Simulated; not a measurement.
Consider CoC2S2N2, space group C2/m.

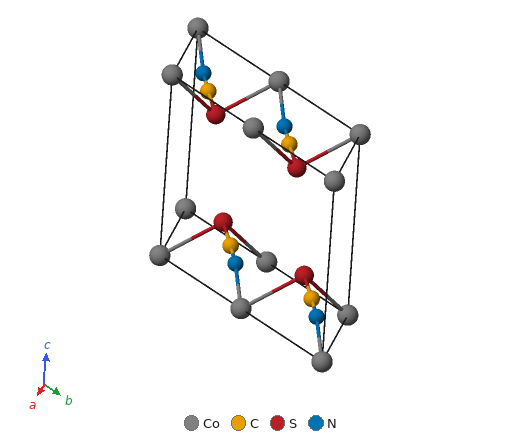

The structure (cobalt grey, carbon orange, sulfur red, nitrogen blue). Bonds to atoms that aren't drawn are left out. Some periodic images of atoms are drawn too.

It takes space group C2/m (No. 12, monoclinic). Conventional cell: a = 10.596 Å, b = 3.725 Å, c = 6.166 Å, α = 90.00°, β = 105.86°, γ = 90.00°. Nearest to Co lie 2 N at 2.03 Å and 4 S at 2.58 Å. Nearest to C lie 1 N at 1.14 Å and 1 S at 1.66 Å. Nearest to S lie 1 C at 1.66 Å and 2 Co at 2.58 Å. Nearest to N lie 1 C at 1.14 Å and 1 Co at 2.03 Å. Farther neighbours and most contacts between anions are not listed.

```
Co C S N
1.0
     5.29795   -1.86252    0.00000
    10.59590    3.72504    0.00000
    -1.68529    0.00000    5.93119
Co C S N
2 4 4 4
Direct
  0.00000 0.00000 0.00000
  0.00000 0.50000 0.00000
  0.76443 0.38222 0.21862
  0.76443 0.88221 0.21862
  0.23557 0.11779 0.78138
  0.23557 0.61779 0.78138
  0.61852 0.30926 0.26806
  0.61852 0.80926 0.26806
  0.38148 0.19074 0.73194
  0.38148 0.69074 0.73194
  0.86195 0.43097 0.17294
  0.86195 0.93097 0.17294
  0.13805 0.06903 0.82706
  0.13805 0.56903 0.82706
```

Level of theory: PBEsol with U = 3.5 eV on Co d; plane-wave spin-polarised DFT, collinear, default PAW files, self-consistent single point. Run with cutoff 420 eV, 10×5×6 k-mesh, Fermi-Dirac occupations, smearing width 0.05 eV, search for lower states off, initial order antiferro q=(0,1/2,0) +-, supercell matrix ([1, 0, 0], [0, 2, 0], [0, 0, 1]), start orbitals matrices of the lowest run, PAW set soft 2, starting moments on Co, summing to 0 μB. Functional: PBEsol with U = 3.5 eV on Co d. The cell is a database entry; whether it is the phase that this substance takes at low temperature was not checked, so the results belong to this structure alone. The program's own search for lower states was off in the run that this rests on.

Q: What does the calculation give for the site moment?

Opposed moments of equal size cancel, so the cell has no net moment. Symmetry leaves 4 kinds of site among the 14 atoms, and equivalent atoms carry values of equal size. Of the site moment by atom, the largest in size is 2.42 μB, on Co1.

Site moment by atom:

| atom | site moment (μB) |
| --- | --- |
| Co1 | 2.42 |
| Co2 | -2.42 |
| C3 | 0.00 |
| C4 | 0.00 |
| C5 | 0.00 |
| C6 | 0.00 |
| S7 | 0.00 |
| S8 | 0.00 |
| S9 | 0.00 |
| S10 | 0.00 |
| N11 | -0.01 |
| N12 | 0.01 |
| N13 | 0.01 |
| N14 | -0.01 |

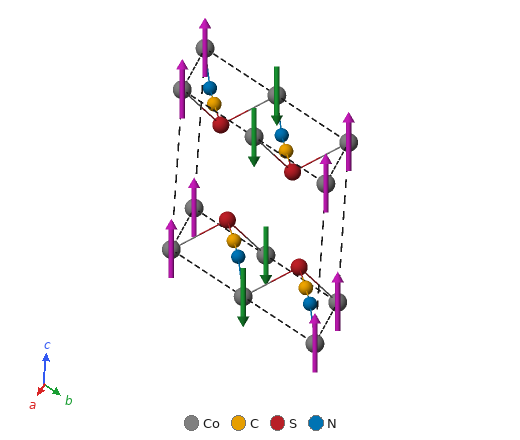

Site moment as arrows, the longest 2.42 μB. Up and down stand for the sign. Arrows give size and sign along the axis of quantisation, drawn up and down the page. The two directions have two colours.

The run (SCF, PBEsol+U, spin-polarised, CoC2S2N2, 14 atoms, k-mesh 10×5×6, cutoff 420 eV) took 41 s on 8 threads of Arm Neoverse V2, shared host.

[Logs and program files are shortened in this print: banners, set-up blocks, solver, clock and traceback lines can be left out without a mark of their own.]

[Logs are printed without paths, hosts, clocks, repeated set-up lines and the standing remarks that a program may print on its own settings, such as how far it seeks lower states.]

[Hosts, paths, dates, database ids (printed as entryN), source tags and the programs' standing remarks are cut or masked in the printed files.]

[Where a cell is said to come from a database of computed structures, the database is the Materials Project.]
